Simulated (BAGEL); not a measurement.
# FCI/STO-3G (density fitting with cc-pvqz-jkfit) run of SO2 (sulfur dioxide)

What is the vertical ionisation energy of SO2 (sulfur dioxide) at FCI/STO-3G (density fitting with cc-pvqz-jkfit)? 

Program for the calculation: BAGEL 1.2.2.

4 further runs of the same task are left out: 3 that didn't finish, 1 set aside as unsound or not needed.

**What was measured.**

From NIST CCCBDB, for the gas: vertical ionisation energy 12.5 eV.

The runs below are set against these values where they give the same quantity.

## (1) The structure to begin with

The species is SO2 (3 atoms), meant as a singlet with charge 0. As SMILES, `O=S=O`. The coordinates come from a PBE0-D4/def2-TZVP relaxation.

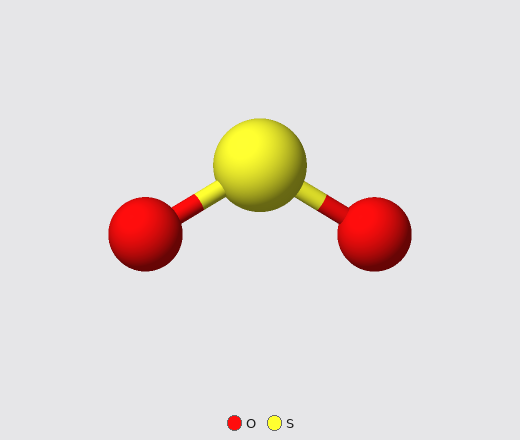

Viewed from a chosen angle; oxygen red, sulfur yellow.

## (2) The energy at FCI/STO-3G (density fitting with cc-pvqz-jkfit)

File calc.json:

```json
{ "bagel" : [

{
  "title" : "molecule",
  "basis" : "sto-3g",
  "df_basis" : "cc-pvqz-jkfit",
  "angstrom" : true,
  "geometry" : [
    { "atom" : "O", "xyz" : [      -0.974420,       0.645900,      -0.459510 ] },
    { "atom" : "S", "xyz" : [       0.269520,       0.357380,       0.186790 ] },
    { "atom" : "O", "xyz" : [       0.704900,      -1.003280,       0.272720 ] }
  ]
},

{ "title" : "hf" },

{ "title" : "fci", "nstate" : 1, "ncore" : 7 }

]}
```

Launch:

```bash
$ BAGEL_NUM_THREADS=1 BAGEL calc.json > calc.out
```

Standard output:

```text
* using 1 threads per process

  ===============================================================
  ===============================================================

  *** Geometry ***

  { "atom" : "O", "xyz" : [     -1.841387,      1.220574,     -0.868348 ] },
  { "atom" : "S", "xyz" : [      0.509319,      0.675350,      0.352982 ] },
  { "atom" : "O", "xyz" : [      1.332068,     -1.895924,      0.515366 ] },

  Number of auxiliary basis functions:      360

  Since a DF basis is specified, we compute 2- and 3-index integrals:
    o Being stored without compression. Storage requirement is 0.001 GB

  Number of basis functions:       19
  Number of electrons      :       32

    * METHOD: MOLECULE                             0.07

  *** RHF ***

  === Nuclear Repulsion ===
   108.3938218340

      * DIIS with orbital gradients will be used.

  === RHF iteration (sto-3g) ===
      0       -540.44515320          0.03592029           0.01
      1       -540.58422686          0.01323600           0.01
      2       -540.60226159          0.00128543           0.01
      3       -540.60272678          0.00014751           0.01
      4       -540.60273564          0.00004401           0.01
      5       -540.60273636          0.00001281           0.01
      6       -540.60273643          0.00000137           0.01
      7       -540.60273643          0.00000079           0.01
      8       -540.60273643          0.00000016           0.01
      9       -540.60273643          0.00000003           0.01
     10       -540.60273643          0.00000001           0.01
    * SCF iteration converged.

    * Permanent dipole moment:
           (   -0.383932,    -0.509089,    -0.266083) a.u.

    * METHOD: HF                                   0.09

  ---------------------------
        FCI calculation
  ---------------------------

  Performs exactly the same way as Knowles & Handy 1984 CPL

  o alpha-beta strings
      length:           440
  o size of the space
      determinant space:  48400
      spin-adapted space: 15730

  o single displacement lists (alpha)
      length:          7920
  o single displacement lists (beta)
      length:          7920

     guess   0:   closed 111111111...         open ............

  === FCI iteration ===

      0  0      -540.60273643     2.54e-03      0.08
      1  0      -540.76030017     1.46e-03      0.07
      2  0      -540.79883763     7.80e-04      0.07
      3  0      -540.80823731     4.30e-04      0.07
      4  0      -540.81124584     2.30e-04      0.07
      5  0      -540.81224506     1.17e-04      0.07
      6  0      -540.81249167     5.70e-05      0.07
      7  0      -540.81253801     3.08e-05      0.07
      8  0      -540.81255000     1.31e-05      0.08
      9  0      -540.81255287     5.73e-06      0.08
     10  0      -540.81255342     2.55e-06      0.08
     11  0      -540.81255353     1.12e-06      0.08
     12  0      -540.81255355     5.31e-07      0.08
     13  0      -540.81255356     2.64e-07      0.08
     14  0      -540.81255356     1.21e-07      0.08
     15  0      -540.81255356     5.52e-08      0.08
     16  0      -540.81255356     2.32e-08      0.08
     17  0      -540.81255356     1.10e-08      0.08
     18  0      -540.81255356     5.24e-09      0.08
     19  0      -540.81255356     2.26e-09      0.08
    ** throwing out 1 trial vectors **
     20  0      -540.81255356     1.28e-09      0.08
    ** throwing out 1 trial vectors **
     21  0      -540.81255356     7.71e-10      0.08
    ** throwing out 1 trial vectors **
     22  0      -540.81255356     4.24e-10      0.07
    ** throwing out 1 trial vectors **
     23  0      -540.81255356     2.24e-10      0.08
    ** throwing out 1 trial vectors **
     24  0      -540.81255356     1.02e-10      0.08
    ** throwing out 1 trial vectors **
     25  0 *    -540.81255356     4.66e-11      0.07

     * ci vector, state   0, <S^2> = 0.0000
       222222222...     0.8982785145
       22222222.2..    -0.2866462583
       2222a2222b..     0.0869249157
       2222b2222a..     0.0869249157
       222222a2bab.     0.0710297184
       222222b2aba.     0.0710297184
       2222222bab.a     0.0612579663
       2222222aba.b     0.0612579663
       2222222a2.b.    -0.0576363534
       2222222b2.a.    -0.0576363534
       222222a2abb.     0.0551895307
       222222b2baa.     0.0551895307
       222222.22.2.    -0.0520932138
       2222.22222..    -0.0519327826

    * METHOD: FCI                                  2.02

  ===============================================================
```

It took 2.3 s on 1 thread of Arm Neoverse V1, shared host.

## (3) The doublet cation at the same level

File fci.json:

```json
{ "bagel" : [

{
  "title" : "molecule",
  "basis" : "sto-3g",
  "df_basis" : "cc-pvqz-jkfit",
  "angstrom" : "true",
  "geometry" : [
    { "atom" : "O", "xyz" : [      -0.974420,       0.645900,      -0.459510 ] },
    { "atom" : "S", "xyz" : [       0.269520,       0.357380,       0.186790 ] },
    { "atom" : "O", "xyz" : [       0.704900,      -1.003280,       0.272720 ] }
  ]
},

{ "title" : "hf", "charge" : 2 },

{ "title" : "fci", "nstate" : 1, "charge" : 1, "ncore" : 7, "nspin" : 1 }

]}
```

Launch:

```bash
$ BAGEL_NUM_THREADS=1 BAGEL fci.json > fci.out
```

Standard output:

```text
* using 1 threads per process

  ===============================================================
  ===============================================================

  *** Geometry ***

  { "atom" : "O", "xyz" : [     -1.841387,      1.220574,     -0.868348 ] },
  { "atom" : "S", "xyz" : [      0.509319,      0.675350,      0.352982 ] },
  { "atom" : "O", "xyz" : [      1.332068,     -1.895924,      0.515366 ] },

  Number of auxiliary basis functions:      360

  Since a DF basis is specified, we compute 2- and 3-index integrals:
    o Being stored without compression. Storage requirement is 0.001 GB

  Number of basis functions:       19
  Number of electrons      :       32

    * METHOD: MOLECULE                             0.08

  *** RHF ***

  === Nuclear Repulsion ===
   108.3938218340

      * DIIS with orbital gradients will be used.

  === RHF iteration (sto-3g) ===
      0       -539.41496441          0.03726156           0.01
      1       -539.51061182          0.02753264           0.01
      2       -539.57557998          0.00285578           0.01
      3       -539.57801329          0.00094750           0.01
      4       -539.57826484          0.00016910           0.01
      5       -539.57827018          0.00003529           0.01
[... 9 lines of this table left out ...]
     15       -539.57827060          0.00000001           0.01
     16       -539.57827060          0.00000001           0.01
    * SCF iteration converged.

    * Permanent dipole moment:
           (   -0.315269,    -0.418041,    -0.218496) a.u.

    * METHOD: HF                                   0.14

  ---------------------------
        FCI calculation
  ---------------------------

  Performs exactly the same way as Knowles & Handy 1984 CPL

  o alpha-beta strings
      length:           715
  o size of the space
      determinant space:  108900
      spin-adapted space: 56628

  o single displacement lists (alpha)
      length:          7920
  o single displacement lists (beta)
      length:         19800

     guess   0:   closed 11111111....         open ........1...

  === FCI iteration ===

      0  0      -540.29960352     1.87e-03      0.17
      1  0      -540.49364892     1.18e-03      0.17
      2  0      -540.55085710     6.70e-04      0.18
      3  0      -540.56823156     3.88e-04      0.17
      4  0      -540.57361178     2.16e-04      0.17
      5  0      -540.57555821     1.28e-04      0.17
[... 12 lines of this table left out ...]
     18  0      -540.57645463     8.98e-08      0.17
     19  0      -540.57645463     4.87e-08      0.17
    ** throwing out 1 trial vectors **
     20  0      -540.57645463     2.95e-08      0.17
    ** throwing out 1 trial vectors **
     21  0      -540.57645463     1.86e-08      0.17
    ** throwing out 1 trial vectors **
     22  0      -540.57645463     1.15e-08      0.17
    ** throwing out 1 trial vectors **
     23  0      -540.57645463     6.24e-09      0.18
    ** throwing out 1 trial vectors **
     24  0      -540.57645463     3.41e-09      0.17
    ** throwing out 1 trial vectors **
     25  0      -540.57645463     2.01e-09      0.17
    ** throwing out 1 trial vectors **
     26  0      -540.57645463     1.20e-09      0.17
    ** throwing out 1 trial vectors **
     27  0      -540.57645463     6.93e-10      0.17
    ** throwing out 1 trial vectors **
     28  0      -540.57645463     4.06e-10      0.17
    ** throwing out 1 trial vectors **
     29  0      -540.57645463     2.12e-10      0.17
    ** throwing out 1 trial vectors **
     30  0      -540.57645463     1.06e-10      0.17
    ** throwing out 1 trial vectors **
     31  0 *    -540.57645463     5.30e-11      0.16

     * ci vector, state   0, <S^2> = 0.7500
       22222222a...    -0.8513638725
       222222.2a2..    -0.1867627307
       222222ba2a..     0.1858583166
       222a2222ab..    -0.1470545442
       222b2222aa..     0.1456834827
       222222aa2b..    -0.1361622400
       2222a2222...     0.1239089395
       22222222..a.     0.0942003867
       2222222ba..a    -0.0803503324
       2222222.2.a.    -0.0640641283
       2222222ab..a    -0.0599875979
       22222ab22a..    -0.0569506049
       22222b22a..a     0.0554495887
       2222b222a.a.    -0.0548516725
       22222a2a2.b.     0.0543698558
       222.2222a2..    -0.0539960269
       222222a2.b.a     0.0512627469

    * METHOD: FCI                                  5.57

  ===============================================================
```

Run time: 6 s. Hardware: 1 thread of Arm Neoverse V1, shared host; peak memory 0.21 GiB.

## (4) Summary of results

Level: FCI/STO-3G (density fitting with cc-pvqz-jkfit), 7 core orbitals frozen.

```
                                          quantity          value
                         singlet SO2: total energy  -540.81255 Eh
                      doublet cation: total energy  -540.57645 Eh
vertical ionisation energy (to the doublet cation)       6.425 eV
```

In words: The vertical ionisation energy comes to 6.42 eV (620 kJ/mol). The measured vertical value is 12.50 eV (NIST CCCBDB): this level is 6.08 eV (49 %) too low. In a minimal basis such a difference can be off by several eV, whatever the method.
